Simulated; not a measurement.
# Ti_i (4-fold void) (+4) in a 96-atom cell of TiO2 (Pbcn), part 2 of 2

Wanted: the geometry of Ti_i (4-fold void) at charge +4 in TiO2 (Pbcn), and the states that it brings. We take a cell of 96 host atoms with 1 Ti put in.

Plane-wave PAW DFT, r2SCAN; relaxation and single points of a defect supercell at fixed charge in a uniform background.

So far: The structure; Geometry, r2SCAN.

### Step 3. Levels and charges at this geometry

Level of this step: plane-wave PAW DFT, r2SCAN; single point of a charged defect supercell on the structure relaxed with r2SCAN; PAW set soft_1.

Defect states can disperse in a cell of this size, so the energy is taken again at a 2×2×2 shifted mesh, on the relaxed structure. This run also reports how far each state near the gap is spread.

The sampling is now a 2×2×2 shifted mesh.

Input file qp4.point/input.yaml:

```yaml
crystal:
  checkpoint: "../qp4.relax.run"
  host: checkpoint
total_charge: 4
basis:
  ecutwfc: 500
  xc_grid: 2
hamiltonian:
  xc: r2scan
  pseudopotentials: { kind: paw, paw: { folder: soft_1 } }
kpoints:
  mp_grid: { grid: [2, 2, 2], shift: [0.5, 0.5, 0.5] }
scf:
  occupations: { method: fermi_dirac, width: 0.01 }
  max_iter: 60
output:
  forces: true
  eigenvalues: true
  charged_corrections:
    epsilon: [8.12, 6.56, 7.66]
    static_epsilon: [96.87, 32.6, 88.33]
    defect_position: [0.312369, 0.062218, 0.378465]
  eigenstates: { localisation: true }
  populations: true
  band_densities: [{ bands: [v1, v1] }, { bands: [c1, c1] }]
  write_density: true
  write_potential: true
  volumetric_format: npy
  elf: true
checkpoint:
  read: "../qp4.relax.run"
  write: "../qp4.point.run"
  compress: false
  write_wavefunctions: false
  write_every: 100000
```

On the command line:

```console
$ dft run input.yaml --threads 5 --pin off --max-ram 37683MiB --backend cuda --events-out ev --progress --plain --runs-dir out
```

Numbers of over 12 decimals in the logs are rounded to 6 here.

The log of the run:

```text
[...]
crystal.checkpoint: the structure is that of <dir>, a `relax` run, at its step 7: its result, under r2scan at a charge of 4 e; 97 atoms read, 0 with a starting moment; crystal.structure_sha256 for this input is
[...]
GPU FFT provider: cuFFT
GPU libraries: cuBLAS 13.8.2, cuFFT 12.4.0, cuSOLVER 12.3.4
Crystal: 97 atoms, lattice volume = 981.528 Å³
Basis set: ecut = 500 eV, 24899 PW (Γ), exchange–correlation on 144×162×144 points (8 copies of the dense FFT grid, shifted against one another)
Bands: 485, of which v1, the nominal top of the filled ones, is band 388 counted from 1 (387 counted from 0)
Symmetry: 1 space group operations
[...]
k-points: 4 of 8 (time reversal used)
[...]
Stability of the state it starts from, as read at its close in the unpolarized treatment: not read negative (Ritz values of 1 − χ₀K, real part plus size of imaginary part, from 1.0 to 1.3, by its mixing steps under no symmetry)
[...]
GPU buffer pool allocated for 419904 grid points (all kernels)
[...]
SCF iter   6: F=-119234.089466 eV  HF=-119234.089466 eV  |F-HF|=3.35e-8  |Δ(HF+E_count)|=   1.78e-8  Δρ=2.07e-6  dr2=5.13e-8  dr2_τ=4.12e-9  ethr=1.29e-11  ⟨swp⟩=9.0  Hψ=14136  notcnv=0
SCF 1 converged in 6 iterations: F = -119234.089466 eV  dr2 = 5.13e-8
[...]
SCF converged after 6 iterations
Free energy (F): -119234.089466 eV
[...]
Internal energy: -119234.089466 eV  (E = F + TS)
E sigma→0 (E₀):  -119234.089466 eV
Fermi energy:    10.178804 eV
[...]
--- Forces (eV/Å), atoms counted from 1 ---
  atom   1  Ti    -0.00202553    -0.00854487     0.00019561
  atom   2  Ti     0.00584480    -0.00716575    -0.00181183
  atom   3  Ti     0.00669571     0.01504775     0.00858582
  [... 5 atoms left out ...]
  atom   9  O      0.00899113    -0.00720200    -0.00844007
  atom  10  O      0.00001660    -0.00245628     0.00479094
  [... 1 atom left out ...]
  atom  12  O      0.00352467    -0.00354715    -0.00095936
  [... 2 atoms left out ...]
  atom  15  Ti     0.00696424     0.01899954     0.00617060
  [... 7 atoms left out ...]
  atom  23  O     -0.01064230    -0.00437642    -0.00101933
  [... 6 atoms left out ...]
  atom  30  O      0.01403974    -0.00167609     0.00287669
  atom  31  O     -0.00654435     0.00340207     0.00678256
  [... 20 atoms left out ...]
  atom  52  Ti    -0.01061051     0.01355870    -0.00102785
  [... 44 atoms left out ...]
  atom  97  Ti     0.00044879    -0.00539846    -0.01501408
  max |Σ_I F_I| component: 5.09e-3 eV/Å
[...]
F Makov-Payne    = n/a  (the rows are of the electrons' constant alone; dft place-levels tells what screens the charge)
[...]
--- Band table (eV) ---
[...]
[... further k-points left out ...]
--- Löwdin populations: 97 sites ---
  site symbol       q [e]
     0     Ti     10.4753
     1     Ti     10.4652
     2     Ti     10.4885
  [... 5 atoms left out ...]
     8      O      6.7444
     9      O      6.7407
  [... 1 atom left out ...]
    11      O      6.7439
  [... 2 atoms left out ...]
    14     Ti     10.4888
  [... 7 atoms left out ...]
    22      O      6.7403
  [... 6 atoms left out ...]
    29      O      6.7257
    30      O      6.7259
  [... 20 atoms left out ...]
    51     Ti     10.5280
  [... 44 atoms left out ...]
    96     Ti     10.6605
  spilling = 0.003136 (of n_electrons = 776.000000)
--- Band densities, each state counted as filled ---
  window                                       electrons  max residual (eV)  cut levels
  bands: [v1, v1]                               2.000000             4.6e-9           0
  bands: [c1, c1]                               2.000000             9.4e-5           0
```

Elapsed: 10 s, on 1 × NVIDIA H100 80GB HBM3 with 5 threads of AMD EPYC 7R13 (Zen 3), shared host; peak memory 2.9 GiB; 35 s of CPU time.

Reading the cycles: dr2 is the Hartree energy of the density residual (eV), the measure of convergence; HF is the Harris–Foulkes estimate of the energy, which meets the free energy F at convergence.

Under r2SCAN at a 2×2×2 shifted mesh the largest force component on this structure is 0.02 eV/Å.

From eigenstates.tsv, first k-point; energies on the run's zero. The participation number counts the atoms that a state is spread over, of 97; bands count from 0.

```
spin  band  energy (eV)  occupation  participation  largest share on  share
both   382        8.561        2.00           45.2               O53   0.06
both   383        8.574        2.00           44.6                O8   0.05
both   384        8.586        2.00           45.3               O41   0.05
both   385        8.624        2.00           40.9               O84   0.05
both   386        8.663        2.00           31.5                O6   0.06
both   387        8.708        2.00           47.7               O83   0.04
both   388       11.645        0.00           16.3              Ti97   0.19
both   389       11.861        0.00           18.7              Ti97   0.14
both   390       11.952        0.00           32.7              Ti25   0.09
both   391       12.007        0.00           32.6              Ti85   0.08
both   392       12.019        0.00           28.0              Ti73   0.11
```

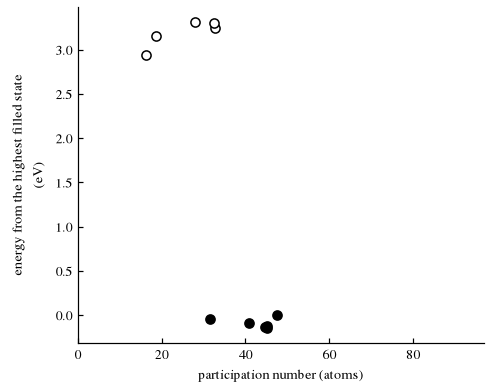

States next to the filling edge at the first k-point: energy against spread. Filled marks are occupied, open marks empty.

Under r2SCAN at the first k-point of a 2×2×2 shifted mesh, the highest filled state is spread over 48 of 97 atoms, and the lowest empty one, 2.94 eV above it, is spread over 16 of 97 atoms.

Valence electrons by atom (Löwdin), nearest atoms first, with the excess over far atoms of the same element, which can also hold differences between inequivalent host sites (the log counts sites from 0):

```
atom  distance from the centre (Å)  electrons  excess
Ti97                          0.57     10.661   0.192
  O9                          1.62      6.744   0.066
 O23                          1.62      6.740   0.062
 O31                          1.72      6.726   0.047
Ti52                          2.10     10.528   0.060
 O12                          2.20      6.744   0.065
 O30                          2.33      6.726   0.047
 O10                          2.34      6.741   0.062
```

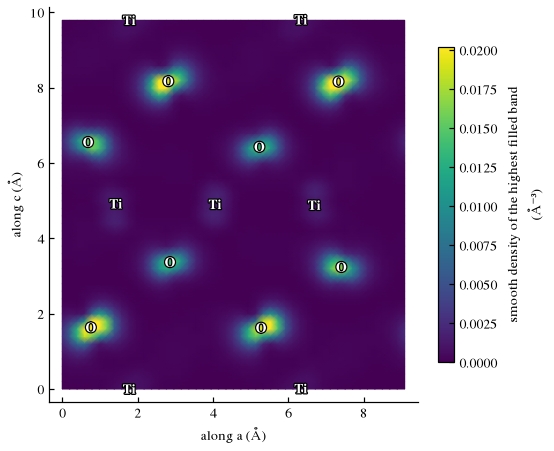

Smooth density of the highest filled band in the ac plane at fractional y = 0.062, through the centre, with atoms of Ti and O within 0.45 Å of it.

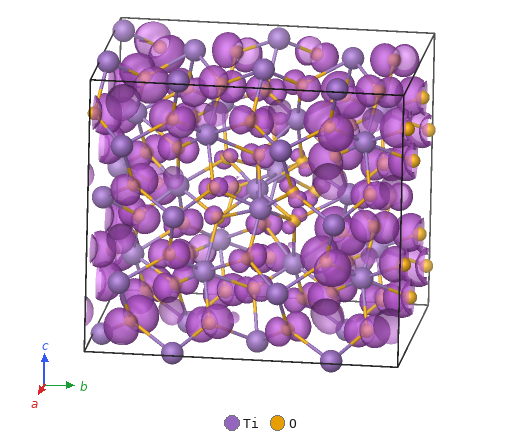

Surface of smooth density of the highest filled band = 0.0049 Å⁻³, which holds about 70 % of the integral of its size. Bonds to atoms that aren't drawn are left out.

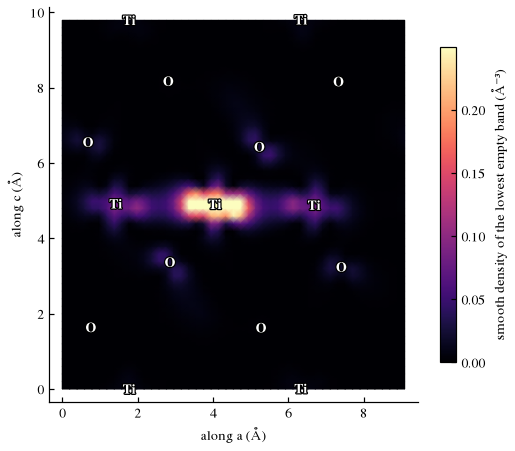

Smooth density of the lowest empty band in the ac plane at fractional y = 0.062, through the centre, with atoms of Ti and O within 0.45 Å of it.

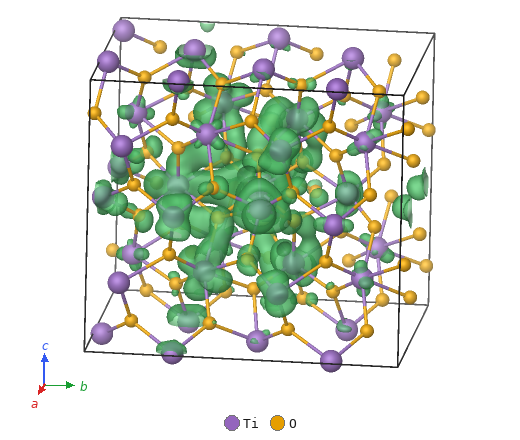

Surface of smooth density of the lowest empty band = 0.0073 Å⁻³, which holds about 70 % of the integral of its size. Bonds to atoms that aren't drawn are left out.

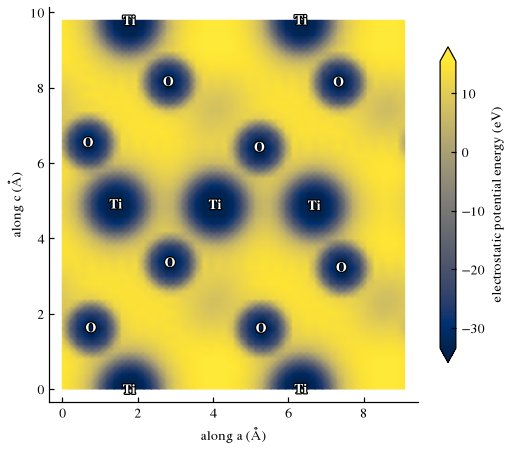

Electrostatic potential energy in the ac plane at fractional y = 0.062, through the centre, with atoms of Ti and O within 0.45 Å of it. With pseudopotentials it is smooth inside the atoms' cores, unlike the true potential.

From the caveats of place-levels on the r2SCAN run of this state at a 2×2×2 shifted mesh, each cut to its opening words:

- charge +4: it parts from the run at its places by a charge that spreads by about 3.6 Å along one vector (1.9 Å or more is wide), by its potential at epsilon [8.12, 6.56, [...]
- charge +4: its displacements don't fall off away from the defect: farther atoms stand 0.023 Å off the host's places

### Step 4. Summary of results

```yaml
charge: +4
total_moment: none, the run has no spin polarisation
energy_gained_in_the_first_finished_relaxation_of_this_state_as_set_up: 15.92 eV, from the start as set up
largest_displacement_from_the_places_given_at_the_start: 0.58 Å
neighbours_of_ti97: O 1.88, O 1.88, O 1.94, O 1.94, O 1.95, O 1.95 Å
highest_filled_state_at_the_first_k_point: spread over 48 of 97 atoms
lowest_empty_state_at_the_first_k_point: 2.94 eV above it, spread over 16 of 97 atoms
```

In words: At charge +4 the cell relaxes by 15.92 eV from its start (a figure that depends in part on that start) in its first finished relaxation; after the last one (r2SCAN) atoms stand up to 0.58 Å from the places given at the start; at the first k-point the highest filled state is spread over 48 of 97 atoms and the lowest empty one lies 2.94 eV above it. place-levels (r2SCAN) holds charge +4 at 0 μB, and puts (+4/+3) at 2.62 eV above the valence top, with a gap of 3.05 eV. The energy fell by 15.915 eV from the randomly displaced start; against the sites as typed, Ti97 ends farthest off, by 0.58 Å, once the mean shift is taken out. Against a neutral run at the same places, place-levels reads the difference in charge as wide (3.59 Å where it is widest against the cell, wide from 1.91 Å); the carrier so read can be that of either run. What this leaves open: r2SCAN makes the gap too small and tends to spread out bound carriers.

[Logs are printed without paths, hosts, clocks, repeated set-up lines and the standing remarks that a program may print on its own settings, such as how far it seeks lower states.]

[Hosts, paths, dates, database ids (printed as entryN), source tags and the programs' standing remarks are cut or masked in the printed files.]

[A defect's name tells the site on which it was built; relaxed atoms can leave that site.]

[For some hosts the program warned that the k-mesh of the response run may be too coarse for force constants and the static dielectric constant; such warnings are not shown here.]
